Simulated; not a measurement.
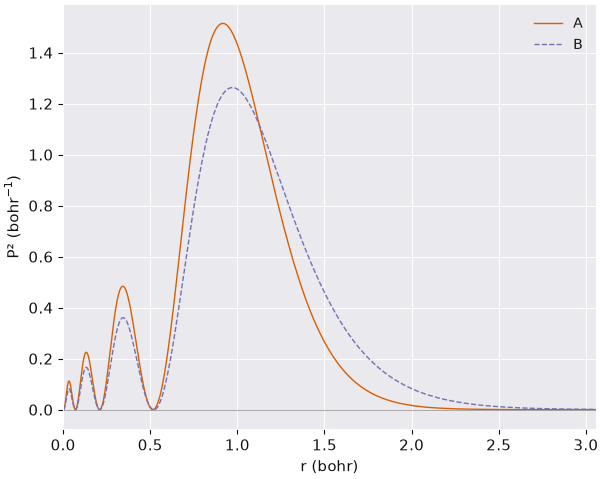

Two charge states of osmium were computed: Os¹⁴⁺ in [Kr] 4d10 4f14 5s1 5p1 (5p1/2: 1); Os⁺ in [Kr] 4d10 4f14 5s2 5p5 5d6 6s2 (5p1/2: 2, 5p3/2: 3, 5d3/2: 4, 5d5/2: 2). Level of theory: Dirac Kohn-Sham, relativistic LDA (MacDonald-Vosko exchange, VWN5 correlation), spin-unpolarised, spherical densities, finite nucleus. Computed with the in-house radial solver.

The plot shows P² of the 5p1/2 orbital in both runs (large components where relativistic).

### Which curve belongs to which run?

A is Os¹⁴⁺ in [Kr] 4d10 4f14 5s1 5p1 (5p1/2: 1) (⟨r⟩ = 0.967 bohr, eigenvalue −302.2 eV); B is Os⁺ in [Kr] 4d10 4f14 5s2 5p5 5d6 6s2 (5p1/2: 2, 5p3/2: 3, 5d3/2: 4, 5d5/2: 2) (⟨r⟩ = 1.09 bohr, eigenvalue −72.2 eV). Fewer electrons screen less, so the orbital shrinks.

Time and hardware: of two timed runs behind this, the shorter needed 0.19 s of wall time and the longer 0.22 s, on one thread (processor not recorded).
